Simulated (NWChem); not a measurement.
# H2O (water) at 5 levels

Aim: a comparison of 5 runs (HF/def2-SVP, wB97X/STO-3G, TPSS/6-31G, CCSD/aug-cc-pVTZ, CCSD(T)/aug-cc-pVTZ) of H2O (water). 

The calculation is run with NWChem 7.3.0.

**Experimental background.**

The water molecule has been measured as vapour, isolated in solid neon, and enclosed singly in $\mathrm{C_{60}}$, where the cage alters its properties.

Infrared absorption of solid $\mathrm{H_2O@C_{60}}$ at 5 K puts the bending fundamental $\nu_2$ at $1569.2\ \mathrm{cm^{-1}}$ for ortho and $1571.0\ \mathrm{cm^{-1}}$ for para water, and the symmetric stretch $\nu_1$ at $3573.2$ and $3573.7\ \mathrm{cm^{-1}}$ respectively [2]. The antisymmetric stretch $\nu_3$, an average of two rovibrational lines, is $3659.6\ \mathrm{cm^{-1}}$ [2]. Combination bands lie at $5205.2$ ($\nu_2+\nu_3$), $6716.6$ ($2\nu_2+\nu_3$, 10 K) and $7065.8\ \mathrm{cm^{-1}}$ ($\nu_1+\nu_3$) [2]. The overtones $2\nu_2$, $3105.5\ \mathrm{cm^{-1}}$ at 10 K, and $2\nu_1$, $7027.0\ \mathrm{cm^{-1}}$, are estimates from para lines less their rotational energy [2]. Relative to free water, the cage lowers the bend and its overtone by 1.6% and the other frequencies by about 2.4% [2]. In solid neon at 6.5 K, a water band in the bending region appears at $1595.9\ \mathrm{cm^{-1}}$ [3]. Anharmonicity places the fundamentals of free water below its harmonic wavenumbers, by roughly $180\ \mathrm{cm^{-1}}$ for the stretches and $50\ \mathrm{cm^{-1}}$ for the bend, and the cage shift is additional.

The caged molecule also absorbs at $110\ \mathrm{cm^{-1}}$ through quantised motion of its centre of mass [2]. Fitted ground-state rotational constants, which absorb translation–rotation coupling, are $A=24.15\pm0.17$, $B=15.3\pm0.8$ and $C=8.48\pm0.07\ \mathrm{cm^{-1}}$ [2]. The dipole moment is $0.50\pm0.05$ D from infrared intensities, against $0.51\pm0.05$ D from earlier dielectric measurements [2]. Both are about a quarter of the free-molecule value, a reduction ascribed to the opposing dipole induced in the cage [2].

For $\mathrm{H_2{}^{17}O}$ vapour at 0.1–0.3 Pa, Lamb-dip spectroscopy gives $216698971.73\pm0.02$ MHz for the $1_{11}\leftarrow0_{00}$ line of the $(200)\leftarrow(000)$ overtone, with hyperfine structure removed [4]. This is a single rovibrational line, not the band origin. The $^{17}\mathrm{O}$ quadrupole coupling constants in the excited (200) state are $\chi_{aa}=-8.86\pm0.09$ and $\chi_{bb}=-1.86\pm0.14$ MHz, with $3\sigma$ uncertainties [4].

Electron impact gives an appearance energy of $12.6\pm0.5$ eV for $\mathrm{H_2O^+}$, measured on residual water from a copper carboxylate sample [5]. Emission from excited $\mathrm{H_2O^+}$ in high bending levels begins at $15.8\pm0.3$ eV, compared with an earlier $15.0\pm0.5$ eV [1]; these are not lowest ionisation energies.

Dissociation to $\mathrm{OH}(A\,^2\Sigma^+)$ has an emission threshold of $9.4\pm0.3$ eV, just above the thermochemical minimum, while an earlier measurement gave $9.0\pm0.3$ eV [1]. The two agree within their uncertainties. Balmer-$\alpha$ emission from the hydrogen fragment starts at $17.74\pm0.3$ eV, and emission from $\mathrm{OH^+}(A\,^3\Pi)$ at about $23.0\pm0.3$ eV [1]. The latter exceeds its thermochemical minimum by more than 1 eV, so it is better read as an onset of detectable emission than as a reaction energy.

Sources

[1] "Diagnostics of collisions between electrons and water molecules in near-ultraviolet and visible wavelengths" (2019, arXiv:1909.08878)
[2] "Infrared spectroscopy of endohedral water in C$_{60}$" (2021, arXiv:2102.06389)
[3] "Separate silicate and carbonaceous solids formed from mixed atomic and molecular species diffusing in neon ice" (2020, arXiv:2002.10728)
[4] "Hyperfine-Resolved Near-Infrared Spectra of H217O" (2021, doi:10.1021/acs.jpca.1c05681)
[5] "Electron interaction with copper(II) carboxylate compounds" (2018, doi:10.3762/bjnano.9.38)

The runs below aren't set against these values.

### 1 The molecule

H2O has 3 atoms, charge 0, and is taken as a singlet. SMILES: `O`. The coordinates come from a PBE0-D4/def2-TZVP relaxation.

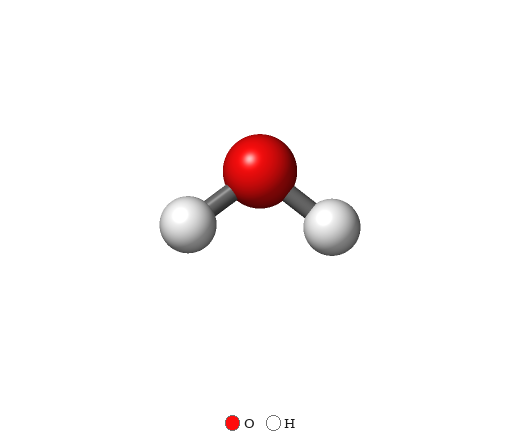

The structure, seen from a chosen angle (oxygen red, hydrogen white).

### 2 Energy and gradient at HF/def2-SVP (run 1)

Input file mymol.nw:

```
start mymol
title "H2O"
memory total 2200 mb

geometry units angstrom noautosym nocenter noautoz
  O       -0.302700       0.200200      -0.140600
  H        0.466500       0.548400       0.315300
  H       -0.163800      -0.748600      -0.174700
end

basis spherical bse
  * library def2-SVP
end

scf
  thresh 1e-08
  maxiter 80
  noprint "final vectors analysis"
end

task scf gradient
```

The run is started by

```console
nwchem mymol.nw > mymol.out
```

The log of the run:

```text
[...]
  functions       =    24
[...]
  wavefunction    = RHF
[...]
         Total SCF energy =    -75.960878304669
      One-electron energy =   -123.002535184238
      Two-electron energy =     37.870355460800
 Nuclear repulsion energy =      9.171301418770
        Time for solution =      0.1s
[...]
                         RHF ENERGY GRADIENTS
    atom               coordinates                        gradient
                 x          y          z           x          y          z
   1 O      -0.572020   0.378323  -0.265695   -0.014722   0.009697  -0.006843
   2 H       0.881557   1.036326   0.595831    0.012954   0.006633   0.007766
   3 H      -0.309537  -1.414649  -0.330135    0.001767  -0.016330  -0.000924
[...]
```

Wall time 0.66 s (1 thread of AMD EPYC 9R45 (Zen 5), shared host); peak memory 0.099 GiB.

### 3 Energy and gradient at wB97X/STO-3G (run 2)

Input file run.nw:

```
START run
memory stack 880 mb heap 220 mb global 1100 mb

GEOMETRY units au noautosym nocenter noautoz
O  -0.57202010  0.37832317 -0.26569549
H   0.88155724  1.03632581  0.59583065
H  -0.30953714 -1.41464898 -0.33013515
END

BASIS "ao basis" spherical bse
* library STO-3G
END

DFT
xc wb97x
grid xfine
convergence energy 1e-08
maxiter 100
mulliken
print medium
END

TASK dft gradient
```

The run is started by

```console
nwchem run.nw > run.out
```

The log of the run:

```text
[...]
          Wavefunction type:  closed shell.
          No. of atoms     :     3
          No. of electrons :    10
[...]
          Charge           :     0
          Spin multiplicity:     1
[...]
          AO basis - number of functions:     7
[...]
              XC Information
              --------------
                       wb97x  Method XC Functional
                     Hartree-Fock (Exact) Exchange  1.000
                         wb97x Exchange Functional  1.000
                      wb97x Correlation Functional  1.000
[...]
 d= 0,ls=0.0,diis     1    -75.2658569615 -8.44D+01  9.08D-02  2.43D-01     0.3
[...]
  Singularity in Pulay matrix. Error and Fock matrices removed.
  Singularity in Pulay matrix. Error and Fock matrices removed.
  Singularity in Pulay matrix. Error and Fock matrices removed.
 d= 0,ls=0.0,diis     7    -75.3068850551 -5.97D-13  5.49D-10  2.73D-18     2.0
         Total DFT energy =      -75.306885055133
      One electron energy =     -122.326404577921
           Coulomb energy =       47.293852116445
    Exchange-Corr. energy =       -9.445633331491
 Nuclear repulsion energy =        9.171300737834
[...]
      Total Density - Mulliken Population Analysis
     ---------------------------------------------
    Atom       Charge   Shell Charges
 -----------   ------   -------------------------------------------------------
    1 O    8     8.37   2.00  1.84  4.53
    2 H    1     0.82   0.82
    3 H    1     0.82   0.82
[...]
  wavefunction    = closed shell
[...]
                         DFT ENERGY GRADIENTS
    atom               coordinates                        gradient
                 x          y          z           x          y          z
   1 O      -0.572020   0.378323  -0.265695    0.076717  -0.050796   0.035627
   2 H       0.881557   1.036326   0.595831   -0.054717  -0.008304  -0.030535
   3 H      -0.309537  -1.414649  -0.330135   -0.022000   0.059100  -0.005092
[...]
```

Wall time 2.9 s (1 thread of AMD EPYC 9R45 (Zen 5), shared host); peak memory 0.11 GiB.

Run 3 isn't shown in full; the table further down has it.

### 4 The energy at CCSD/aug-cc-pVTZ (run 4)

Input file run.py:

```python
from ase import Atoms
from ase.calculators.nwchem import NWChem

molecule = Atoms('OHH', positions=[
    [-0.302700, 0.200200, -0.140600],
    [0.466500, 0.548400, 0.315300],
    [-0.163800, -0.748600, -0.174700],
])

calc = NWChem(
    label='h2o',
    theory='ccsd',
    memory='2200 mb',
    basis='aug-cc-pVTZ',
    basispar='spherical bse',
    scf={'nopen': '0', 'rhf': None, 'thresh': '1e-08', 'maxiter': '80'},
    ccsd={'freeze': 'core 1', 'maxiter': '60'},
    task='energy',
)
molecule.calc = calc

e = molecule.get_potential_energy()
print(f"E = {e:.6f} eV")
```

The run is started by

```console
export ASE_NWCHEM_COMMAND="nwchem PREFIX.nwi > PREFIX.nwo"
python run.py
```

The log of the run:

```text
E = -2077.144651 eV
```

The calculator wrote h2o.nwi:

```
title "h2o"

permanent_dir h2o

scratch_dir h2o

start h2o

geometry units angstrom nocenter noautosym noautoz
  O  -3.0270000000000002e-01 2.0019999999999999e-01 -1.4060000000000000e-01
  H  4.6650000000000003e-01 5.4840000000000000e-01 3.1530000000000002e-01
  H  -1.6380000000000000e-01 -7.4860000000000004e-01 -1.7469999999999999e-01
end

memory 2200 mb

basis spherical bse noprint
   * library aug-cc-pVTZ
end

scf
  nopen 0
  rhf
  thresh 1e-08
  maxiter 80
end
ccsd
  freeze core 1
  maxiter 60
end

task ccsd energy
```

h2o.nwo:

```text
Northwest Computational Chemistry Package (NWChem) 7.3.0
             --------------------------------------------------------

           Job information
           ---------------

    nwchem branch   = 7.3.0
    use scalapack   = T
    input           = h2o.nwi
    prefix          = h2o.
    data base       = h2o/h2o.db
    status          = startup
    nproc           =        1

           Memory information
           ------------------

    heap     =     72089594 doubles =      550.0 Mbytes
    stack    =     72089599 doubles =      550.0 Mbytes
    global   =    144179200 doubles =     1100.0 Mbytes (distinct from heap & stack)
    total    =    288358393 doubles =     2200.0 Mbytes
    verify   = yes
    hardfail = no

[... 112 lines left out ...]
         Quadratically convergent ROHF
[... 14 lines left out ...]
       Final RHF  results
[... 4 lines left out ...]
      Two-electron energy =     37.770812039565
[... 24 lines left out ...]
                       ROHF Final Molecular Orbital Analysis
[... 192 lines left out ...]
 Total MP2 energy:            -76.328968316169949
[... 21 lines left out ...]
  Failed reading restart vector from h2o/h2o.t2
[... 3 lines left out ...]
             energy      energy      error      ampl     ampl      Block
[... 6 lines left out ...]
                  *************converged*************
[... 6 lines left out ...]
 Total CCSD energy:            -76.333658615362339
[... 1 line left out ...]
 --------------------------------
 Spin Component Scaled (SCS) CCSD
 --------------------------------
 Same spin contribution:                 -0.057880581352384
 Same spin scaling factor:                1.130000000000000
 Opposite spin contribution:             -0.215302534664286
 Opposite spin scaling fact.:             1.270000000000000
 SCS-CCSD correlation energy:            -0.338839275951838
 Total SCS-CCSD energy:                 -76.399314775297512

 routine      calls  cpu(0)   cpu-min  cpu-ave  cpu-max   i/o
 aoccsd          1     0.00     0.00     0.00     0.00    0.00
 iterdrv         1     0.01     0.01     0.01     0.01    0.00
 pampt          11     0.01     0.01     0.01     0.01    0.00
[... 9 lines of this table left out ...]
 Total                29.48    29.48    29.48    29.48    0.00

 Task  times  cpu:       35.0s     wall:       35.0s
 Total times  cpu:       35.0s     wall:       35.0s
```

Run time: 36 s. Hardware: 1 thread of AMD EPYC 9R45 (Zen 5), shared host; peak memory 0.12 GiB.

### 5 A single-point energy at CCSD(T)/aug-cc-pVTZ (run 5)

Input file nw.nw:

```
start nw
title "H2O"
memory 2200 mb

geometry units angstroms noautosym nocenter noautoz
  O    -0.302700    0.200200   -0.140600
  H     0.466500    0.548400    0.315300
  H    -0.163800   -0.748600   -0.174700
end

basis spherical bse
  O library aug-cc-pVTZ
  H library aug-cc-pVTZ
end

scf
  thresh 1e-08
  maxiter 80
end

ccsd
  freeze core 1
  maxiter 60
end

task ccsd(t)
```

The run is started by

```console
nwchem nw.nw > nw.out
```

The log of the run:

```text
[...]
  functions       =    92
[...]
  wavefunction    = RHF
[...]
         Total SCF energy =    -76.060475499349
      One-electron energy =   -123.002588957690
      Two-electron energy =     37.770812039571
 Nuclear repulsion energy =      9.171301418770
        Time for solution =      4.4s
[...]
 Total MP2 energy:            -76.328968316172876
[...]
             energy      energy      error      ampl     ampl      Block
                                                time     time      time
[...]
 Total CCSD energy:            -76.333658615368435
[...]
 Total CCSD+T(CCSD) energy:            -76.342624155080799
[...]
 Total CCSD(T) energy:                 -76.342302949141626
[...]
```

It took 38 s on 1 thread of AMD EPYC 9R45 (Zen 5), shared host; peak memory 0.16 GiB.

### 6 The series

| run | level | iteration cap | module | energy (Eh) | dipole moment (D) | largest force (eV/Å) | wall time |
| --- | --- | --- | --- | --- | --- | --- | --- |
| 1 | HF/def2-SVP | 80 | scf | -75.960878 | 2.13 | 0.972 | 0.66 s |
| 2 | wB97X/STO-3G | 100 | dft | -75.306885 | 1.69 | 5.074 | 2.9 s |
| 3 | TPSS/6-31G | 100 | dft | -76.388396 | 2.40 | 1.311 | 1.3 s |
| 4 | CCSD/aug-cc-pVTZ | 80 | ccsd | -76.333659 | – | – | 36 s |
| 5 | CCSD(T)/aug-cc-pVTZ | 80 | ccsd(t) | -76.342303 | – | – | 38 s |

### 7 What came out

```
                                         quantity         value
                              run 5: total energy  -76.34230 Eh
       run 5: HOMO energy (Hartree–Fock orbitals)     -13.88 eV
       run 5: LUMO energy (Hartree–Fock orbitals)       0.80 eV
     run 5: HOMO–LUMO gap (Hartree–Fock orbitals)      14.68 eV
run 5: correlation energy (1 core orbital frozen)    -281.8 mEh
                            run 5: (T) correction     -8.64 mEh
```

Over runs 1, 2, 3 the dipole moment (its size) runs from 1.69 D (wB97X/STO-3G) to 2.40 D (TPSS/6-31G). The two ends differ in method and basis. Totals of different functionals can't be ranked against each other. In run 2 the basis is minimal, so the values are rough. All runs together took 79 s, the longest 38 s.
